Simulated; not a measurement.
## Run report: Ti, single-point calculation

Ti (slab, 16 atoms in the cell), computed with DFT PBEsol, scalar-relativistic, plane waves, PAW, no spin polarisation.

The structure derives from an entry of the Crystallography Open Database. It belongs to a series of runs on one base structure; here: repeats removed: -1. Figures and captions count atoms from 1; the log counts them from 0 in places.

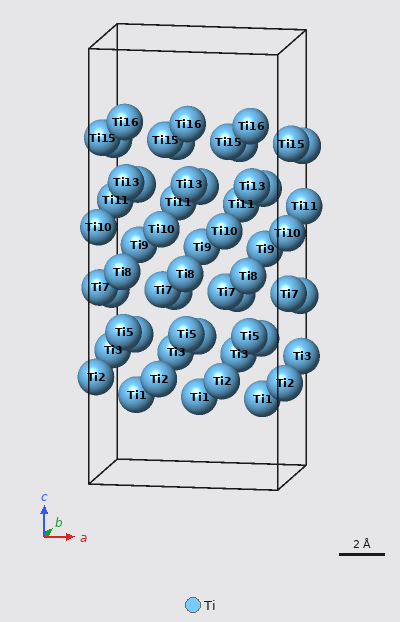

The input geometry (spheres-only view of the 3 × 1 repeat of the cell, with the vacuum cut short, seen slightly off an axis; atoms are numbered from 1 in the order of the input). An atom can appear more than once, as a periodic image.

## Summary

```csv
quantity,value
outcome,converged
electrons treated,192
free energy,−39576.4826 eV
"work function, top face",3.59 eV
"work function, bottom face",3.59 eV
Fermi energy,4.911 eV
gap on the k-point mesh,none (metallic)
work function (upper face),3.59 eV
largest force (length of the vector),0.855 eV/Å
hardware,"2 threads of Intel Xeon (Emerald Rapids), 32 GiB of memory available, shared host"
wall time,42 s (CPU time 83 s)
peak memory,1.6 GiB
```

## Input
```yaml
crystal:
  lattice:
    - [2.9004352001, 0.0, 0.0]
    - [0.0, 6.805495304, 0.0]
    - [0.0, 0.0, 27.9911330469]
  atoms:
    - { symbol: Ti, position: [0.5, 0.5678666067, 0.2679419939] }
    - { symbol: Ti, position: [0.0, 0.2495046676, 0.308299908] }
    - { symbol: Ti, position: [0.0, 0.8403236981, 0.3284788651] }
    - { symbol: Ti, position: [0.5, 0.521961759, 0.3688367792] }
    - { symbol: Ti, position: [0.5, 0.1127807895, 0.3890157362] }
    - { symbol: Ti, position: [0.0, 0.7944188505, 0.4293736503] }
    - { symbol: Ti, position: [0.0, 0.3852378809, 0.4495526074] }
    - { symbol: Ti, position: [0.5, 0.0668759419, 0.4899105215] }
    - { symbol: Ti, position: [0.5, 0.6576949724, 0.5100894785] }
    - { symbol: Ti, position: [0.0, 0.3393330333, 0.5504473926] }
    - { symbol: Ti, position: [0.0, 0.9301520638, 0.5706263497] }
    - { symbol: Ti, position: [0.5, 0.6117901247, 0.6109842638] }
    - { symbol: Ti, position: [0.5, 0.2026091552, 0.6311632208] }
    - { symbol: Ti, position: [0.0, 0.8842472162, 0.6715211349] }
    - { symbol: Ti, position: [0.0, 0.4750662466, 0.691700092] }
    - { symbol: Ti, position: [0.5, 0.1567043076, 0.7320580061] }
basis:
  ecutwfc: 420
kpoints:
  mp_grid: { grid: [12, 5, 1] }
hamiltonian:
  xc: pbesol
scf:
  occupations: { method: gaussian, width: 0.1 }
output:
  forces: true
  stress: true
  eigenvalues: true
efield:
  axis: 3
  dipole_correction: true
  ramp_width: 0.04
```

Run as:
```bash
dft run input.yaml --threads 2 --pin off --max-ram 5120MiB --backend cpu --events-out ev --progress --plain --runs-dir out
```

## What the program printed
```
Engine: dft, x86_64-unknown-linux-gnu
Pseudopotentials: kind: paw
Pseudopotential: Ti, paw, valence charge 12, recommended cutoff 420 eV (normal), Ti.paw
Functional definition: PBEsol
  exchange = pbesol_x
  correlation = pbesol_c
Crystal: 16 atoms, lattice volume = 552.514 Å³
Basis set: ecut = 420 eV, 10791 PW (Γ), exchange–correlation on 40×96×384 points (8 copies of the dense FFT grid, shifted against one another)
Bands: 116, of which v1, the nominal top of the filled ones, is band 96 counted from 1 (95 counted from 0)
Symmetry: 2 space group operations
k-points: 21 of 60 (time reversal used)
Non-local potential: Ti, projectors of the file, l = 0: 3, l = 1: 2, l = 2: 3, l = 3: 1
PAW form: soft (Blöchl's): semilocal exchange-correlation on the pseudo side does not see the compensation charge
PAW frozen core: Ti, regenerated for the run's functional, and the local potential with it (the file was generated under x = pbe(κ = 0.804, μ = 0.2195149727645171), c = pbe(β = 0.06672455060314922))
PAW one-centre angular grid: Ti, 590 points (default); XC on 64 Gauss nodes
Initial density: superposition of atomic densities (neutral atoms: chi_scale 0, normalization atom), corrected by the library's trained network
Initial wavefunctions: pseudopotential atomic-orbital guess
Functional: x = pbesol(κ = 0.804, μ = 0.12345679012345678), c = pbesol(β = 0.046)
SCF iter   1: F=—  HF=-39576.559331 eV  |F-HF|=—  |Δ(HF+E_count)|=         —  Δρ=7.92e-3  dr2=7.84e-1  ethr=1.77e-3  p=-0.000 e·Å  D=-3.84e-12 V/Å  ΔV_dip=0.00 eV  dr2_dipole=1.97e-8  V_vac-E_F(+/−)=3.72/3.72 eV  ⟨swp⟩=9.5  Hψ=11573  notcnv=0
efield: sawtooth ramp at fractional position 0.9800 (placed from the atoms, in the widest stretch of the axis that holds none; the zero of the levels goes with the place), width 0.0400; the density the first Hamiltonian is built on has a dipole p = -0.000 e·Å; the dipole correction subtracts the counter field D = -3.84e-12 V/Å, which shifts the + side's vacuum level by +0.00 eV against the − side's; the planar-averaged density in the ramp window peaks in size at 7.6e-5 e/Å³
preconditioner: auto → LDOS  [metal: Δε(μ)=0.003 eV  Ē_g=2.276 eV  σ=0.100 eV  W_gap=0.02  n_scr=98 (ndim 8)  ℏωp=12.6 eV  f_vac=0.445  D(μ)=19.91/eV (n_scr^D=156)  β→1.0]
SCF iter   2: F=—  HF=-39576.507340 eV  |F-HF|=—  |Δ(HF+E_count)|=   5.20e-2  Δρ=5.19e-3  dr2=2.12e-1  ethr=4.09e-4  p=0.000 e·Å  D=3.62e-6 V/Å  ΔV_dip=-0.00 eV  dr2_dipole=1.27e-6  V_vac-E_F(+/−)=3.65/3.65 eV  ⟨swp⟩=3.0  Hψ=4763  notcnv=0  defer=116
SCF iter   3: F=—  HF=-39576.482579 eV  |F-HF|=—  |Δ(HF+E_count)|=   2.48e-2  Δρ=1.10e-3  dr2=1.49e-2  ethr=1.10e-4  p=0.000 e·Å  D=6.23e-6 V/Å  ΔV_dip=-0.00 eV  dr2_dipole=2.62e-7  V_vac-E_F(+/−)=3.64/3.64 eV  ⟨swp⟩=2.2  Hψ=3550  notcnv=0  defer=116
SCF iter   4: F=—  HF=-39576.482489 eV  |F-HF|=—  |Δ(HF+E_count)|=   9.01e-5  Δρ=4.51e-4  dr2=1.83e-3  ethr=7.74e-6  p=0.000 e·Å  D=2.29e-6 V/Å  ΔV_dip=-0.00 eV  dr2_dipole=8.66e-7  V_vac-E_F(+/−)=3.62/3.62 eV  ⟨swp⟩=2.3  Hψ=3015  notcnv=0  defer=116
SCF iter   5: F=—  HF=-39576.482503 eV  |F-HF|=—  |Δ(HF+E_count)|=   1.43e-5  Δρ=1.68e-4  dr2=2.42e-4  ethr=9.51e-7  p=0.000 e·Å  D=1.51e-6 V/Å  ΔV_dip=-0.00 eV  dr2_dipole=2.89e-9  V_vac-E_F(+/−)=3.60/3.60 eV  ⟨swp⟩=2.4  Hψ=3058  notcnv=0  defer=116
SCF iter   6: F=—  HF=-39576.482571 eV  |F-HF|=—  |Δ(HF+E_count)|=   6.80e-5  Δρ=5.90e-5  dr2=2.69e-5  ethr=1.26e-7  p=0.000 e·Å  D=7.20e-7 V/Å  ΔV_dip=-0.00 eV  dr2_dipole=1.16e-9  V_vac-E_F(+/−)=3.60/3.60 eV  ⟨swp⟩=2.6  Hψ=3048  notcnv=0  defer=116
SCF iter   7: F=—  HF=-39576.482550 eV  |F-HF|=—  |Δ(HF+E_count)|=   2.15e-5  Δρ=1.84e-5  dr2=2.75e-6  ethr=1.40e-8  p=0.000 e·Å  D=4.64e-7 V/Å  ΔV_dip=-0.00 eV  dr2_dipole=5.61e-10  V_vac-E_F(+/−)=3.59/3.59 eV  ⟨swp⟩=2.8  Hψ=4097  notcnv=0  defer=116
SCF iter   8: F=—  HF=-39576.482551 eV  |F-HF|=—  |Δ(HF+E_count)|=   1.12e-6  Δρ=6.21e-6  dr2=3.11e-7  ethr=1.43e-9  p=0.000 e·Å  D=3.01e-7 V/Å  ΔV_dip=-0.00 eV  dr2_dipole=3.79e-10  V_vac-E_F(+/−)=3.59/3.59 eV  ⟨swp⟩=2.6  Hψ=3472  notcnv=0  defer=116
SCF iter   9: F=-39576.482551 eV  HF=-39576.482551 eV  |F-HF|=2.69e-8  |Δ(HF+E_count)|=   1.51e-7  Δρ=1.88e-6  dr2=1.80e-8  ethr=5.21e-11  p=0.000 e·Å  D=1.25e-7 V/Å  ΔV_dip=-0.00 eV  dr2_dipole=6.54e-12  V_vac-E_F(+/−)=3.59/3.59 eV  ⟨swp⟩=18.1  Hψ=10783  notcnv=0
SCF 1 converged in 9 iterations: F = -39576.482551 eV  dr2 = 1.80e-8
  greatest PAW one-centre occupation: 0.999 electrons in one spin orbital (limit 2), on the Ti atom at site 12 (counted from 0), in its partial waves of l = 0
```

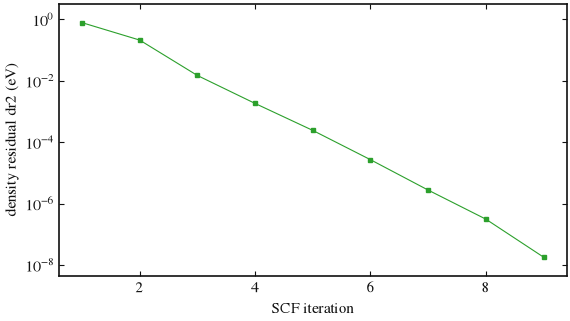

Convergence of the self-consistent field: density residual dr2 against the SCF iteration. The residual falls at every step.

```
SCF converged after 9 iterations
Free energy (F): -39576.482551 eV
Harris-Foulkes:  -39576.482551 eV  (|F-HF|=2.69e-8)
Internal energy: -39576.373037 eV  (E = F + TS)
E sigma→0 (E₀):  -39576.427794 eV
Entropy (-TS):   -0.109514 eV (-6.845 meV/atom)
Fermi energy:    4.910792 eV
Dipole field:    D = -0.000002 V/Å  (p = -0.000006 e·Å, saw-weighted, corrected)
Work function:   Φ+ = 3.5928 eV   Φ− = 3.5928 eV
Levels:          The Fermi level and band energies are counted from a zero that moves with the ramp; work functions are not
--- Per-component energies (eV) ---
  E_band       = -4116.850045
  E_kinetic    = 4353.840611
  E_local      = -220749.198454  (includes V_loc(G=0)·N_el)
  E_nonlocal   = 155.996980
  E_hartree    = 108394.918008
  E_xc         = -1540.968525
  E_vxc        = -1935.763940  (∫ρ·V_xc dr)
  E_paw        = -16361.979738  (= ΣΔE_a)
  E_vpaw       = -2731.582299  (= ΣTr[D̂ρ^β])
  E_aug_tail   = 0.001694  (compensation charges beyond the density's cutoff)
  E_efield     = 0.000000  (sawtooth field / dipole correction)
  E_vefield    = 0.000000  (∫n·V_field dr)
  E_ewald      = 86168.786237
  E_core_change = 2.230149  (= ΣΔE_core)
  E_smearing   = -0.109514  (= −TS)
  E_closure    = 0.000000  (closes the sum)
  Σ components = -39576.482551   (vs F -39576.482551, Δ=0.00e0)
--- Forces (eV/Å), atoms counted from 1 ---
  atom   1  Ti     0.00000000    -0.01129303     0.85454592
  atom   2  Ti    -0.00000000     0.38622095    -0.15483289
  atom   3  Ti     0.00000000    -0.56372917     0.11220789
  atom   4  Ti    -0.00000000     0.30722691    -0.45549836
  atom   5  Ti    -0.00000000    -0.03711525    -0.27641356
  atom   6  Ti    -0.00000000    -0.16331918    -0.08483581
  atom   7  Ti     0.00000000     0.12358852    -0.00125971
  atom   8  Ti    -0.00000000    -0.03334529     0.01638590
  atom   9  Ti     0.00000000     0.03334466    -0.01638922
  atom  10  Ti    -0.00000000    -0.12358954     0.00126079
  atom  11  Ti     0.00000000     0.16332286     0.08484143
  atom  12  Ti     0.00000000     0.03711426     0.27640992
  atom  13  Ti     0.00000000    -0.30723130     0.45549702
  atom  14  Ti    -0.00000000     0.56373551    -0.11220865
  atom  15  Ti     0.00000000    -0.38622559     0.15483795
  atom  16  Ti    -0.00000000     0.01129552    -0.85454712
  max |Σ_I F_I| component: 1.49e-6 eV/Å
--- Stress (GPa, compression-positive) ---
       -1.992246      -0.000000      -0.000000
       -0.000000      -2.071183      -0.085495
       -0.000000      -0.085494      -1.485950
  P = ⅓ Tr σ = -1.8498 GPa (-18.498 kbar)
--- Band table (eV; the first three rows and the last of 21) ---
  k-point 0: bands = ["-51.8439", "-51.8439", "-51.6456", "-51.6449", "-51.5914", "-51.5874", "-51.5608", "-51.5141", "-51.4849", "-51.4658", "-51.4551", "-51.4534", "-51.4382", "-51.4339", "-51.4103", "-51.3979", "-28.4490", "-28.4466", "-28.3095", "-28.2619", "-28.2355", "-28.2123", "-28.1782", "-28.1755", "-28.1551", "-28.1393", "-28.1149", "-28.0638", "-28.0520", "-28.0473", "-28.0375", "-27.9743", "-27.9430", "-27.9430", "-27.9196", "-27.8976", "-27.8410", "-27.8210", "-27.7986", "-27.7935", "-27.7843", "-27.7422", "-27.7405", "-27.7375", "-27.7326", "-27.7130", "-27.6940", "-27.6771", "-27.6764", "-27.6683", "-27.6650", "-27.6564", "-27.6401", "-27.6275", "-27.6271", "-27.6182", "-27.6116", "-27.5965", "-27.5946", "-27.5759", "-27.5657", "-27.5485", "-27.5240", "-27.5128", "-1.1228", "-0.5091", "0.3343", "1.2416", "1.7757", "1.7952", "2.0415", "2.1226", "2.1238", "2.1891", "2.4266", "2.5311", "2.6413", "2.7438", "2.8576", "2.9475", "3.3257", "3.6393", "3.8381", "3.9468", "4.1223", "4.2697", "4.3092", "4.3529", "4.3998", "4.5148", "4.7197", "4.8199", "4.8452", "5.0590", "5.1133", "5.2338", "5.2748", "5.3663", "5.3792", "5.4279", "5.4842", "5.5061", "5.5447", "5.5731", "5.6771", "5.6842", "5.7288", "5.7408", "5.7470", "5.8388", "5.8467", "5.8697", "5.9576", "5.9662", "6.0231", "6.0276"]
  k-point 1: bands = ["-51.8437", "-51.8437", "-51.6448", "-51.6443", "-51.5912", "-51.5884", "-51.5571", "-51.5127", "-51.4950", "-51.4765", "-51.4583", "-51.4444", "-51.4376", "-51.4281", "-51.4089", "-51.3971", "-28.4431", "-28.4412", "-28.2955", "-28.2617", "-28.2568", "-28.2409", "-28.2034", "-28.1742", "-28.1595", "-28.1315", "-28.1090", "-28.0906", "-28.0519", "-28.0189", "-27.9989", "-27.9454", "-27.9423", "-27.9423", "-27.9253", "-27.8984", "-27.8243", "-27.8219", "-27.7996", "-27.7890", "-27.7817", "-27.7473", "-27.7448", "-27.7421", "-27.7374", "-27.7288", "-27.7128", "-27.6919", "-27.6749", "-27.6707", "-27.6602", "-27.6448", "-27.6361", "-27.6259", "-27.6199", "-27.6178", "-27.6027", "-27.5977", "-27.5926", "-27.5772", "-27.5651", "-27.5495", "-27.5369", "-27.5161", "-0.9671", "-0.3643", "0.4566", "1.0091", "1.3154", "1.4583", "1.9207", "2.0487", "2.1940", "2.3109", "2.4809", "2.5283", "2.6938", "2.8284", "2.9572", "3.0977", "3.3975", "3.7222", "3.8652", "3.9645", "4.0783", "4.0909", "4.2508", "4.4291", "4.4503", "4.5547", "4.7259", "4.7735", "4.8708", "4.9914", "5.0354", "5.1983", "5.2282", "5.3103", "5.3622", "5.4572", "5.5273", "5.5676", "5.5686", "5.6355", "5.6504", "5.6782", "5.7474", "5.8078", "5.8129", "5.8188", "5.8644", "5.8722", "5.9627", "5.9646", "5.9875", "6.0511"]
  k-point 2: bands = ["-51.8433", "-51.8433", "-51.6434", "-51.6432", "-51.5910", "-51.5901", "-51.5459", "-51.5181", "-51.5099", "-51.4796", "-51.4637", "-51.4453", "-51.4334", "-51.4188", "-51.4062", "-51.3964", "-28.4320", "-28.4307", "-28.2897", "-28.2865", "-28.2620", "-28.2481", "-28.2168", "-28.1908", "-28.1710", "-28.1585", "-28.1115", "-28.0746", "-28.0254", "-28.0143", "-27.9825", "-27.9412", "-27.9412", "-27.9308", "-27.8966", "-27.8564", "-27.8353", "-27.8156", "-27.7972", "-27.7786", "-27.7759", "-27.7635", "-27.7540", "-27.7515", "-27.7450", "-27.7323", "-27.7177", "-27.6921", "-27.6896", "-27.6723", "-27.6666", "-27.6571", "-27.6424", "-27.6292", "-27.6203", "-27.6087", "-27.6030", "-27.5881", "-27.5818", "-27.5800", "-27.5543", "-27.5521", "-27.5512", "-27.5251", "-0.5173", "0.0462", "0.1811", "0.6609", "0.8480", "1.3216", "1.6320", "1.9624", "2.1578", "2.2681", "2.4569", "2.5486", "2.7945", "2.9837", "3.1231", "3.2005", "3.5580", "3.7238", "3.8898", "3.9531", "4.1138", "4.1936", "4.2490", "4.3650", "4.4546", "4.4998", "4.6418", "4.6796", "4.8871", "4.9694", "5.0513", "5.1488", "5.2374", "5.2402", "5.3033", "5.4206", "5.4813", "5.5676", "5.6084", "5.6318", "5.6964", "5.7271", "5.7479", "5.7530", "5.8051", "5.8699", "5.8804", "5.8974", "5.9205", "5.9607", "5.9819", "6.0149"]
  k-point 20: bands = ["-51.7956", "-51.7956", "-51.5960", "-51.5960", "-51.5381", "-51.5381", "-51.4540", "-51.4534", "-51.4491", "-51.4431", "-51.4264", "-51.4206", "-51.4008", "-51.3967", "-51.3938", "-51.3902", "-28.3825", "-28.3823", "-28.3367", "-28.3365", "-28.2678", "-28.2654", "-28.2272", "-28.2054", "-28.1854", "-28.1701", "-28.1590", "-28.1510", "-28.1369", "-28.1258", "-28.1087", "-28.0877", "-28.0788", "-28.0741", "-28.0540", "-28.0522", "-28.0518", "-28.0276", "-27.9965", "-27.9482", "-27.9363", "-27.8825", "-27.8747", "-27.8516", "-27.8478", "-27.8433", "-27.8283", "-27.7968", "-27.7903", "-27.7849", "-27.7729", "-27.7658", "-27.7618", "-27.7335", "-27.7195", "-27.7033", "-27.7004", "-27.6818", "-27.6607", "-27.6512", "-27.6462", "-27.6362", "-27.6122", "-27.6035", "2.3617", "2.3639", "2.5227", "2.5616", "2.6723", "2.7403", "2.7637", "2.8076", "2.8514", "2.8592", "2.9129", "3.0189", "3.0399", "3.0945", "3.1985", "3.3873", "3.4025", "3.5746", "3.6357", "3.6587", "3.8236", "3.9054", "4.0988", "4.1034", "4.1566", "4.2501", "4.3452", "4.3524", "4.3790", "4.6663", "4.7968", "4.8438", "4.8673", "4.8870", "5.0282", "5.0880", "5.1780", "5.1852", "5.2893", "5.3745", "5.4013", "5.4736", "5.5226", "5.5412", "5.6384", "5.7303", "5.7932", "5.8437", "6.0901", "6.1082", "6.1436", "6.1538"]
```

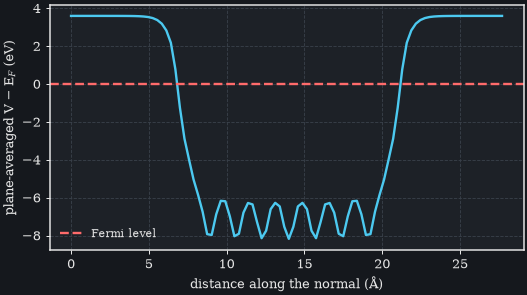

Plane average of the electrostatic potential energy of an electron across the cell, from the Fermi level. The vacuum level lies 3.59 eV above the Fermi level.

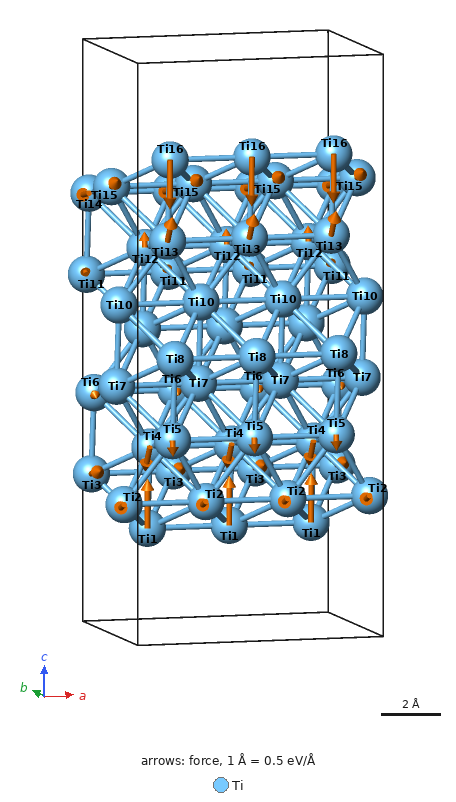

Forces on the atoms as orange arrows (ball-and-stick view of the 3 × 1 repeat of the cell, with the vacuum cut short, seen slightly off an axis; atoms are numbered from 1 in the order of the input); the smallest are left out. The largest act on Ti1, Ti16 (0.85 eV/Å); Ti3, Ti14 (0.57 eV/Å); Ti4, Ti13 (0.55 eV/Å); Ti2, Ti15 (0.42 eV/Å), among others. The geometry is not a stationary point of this energy.
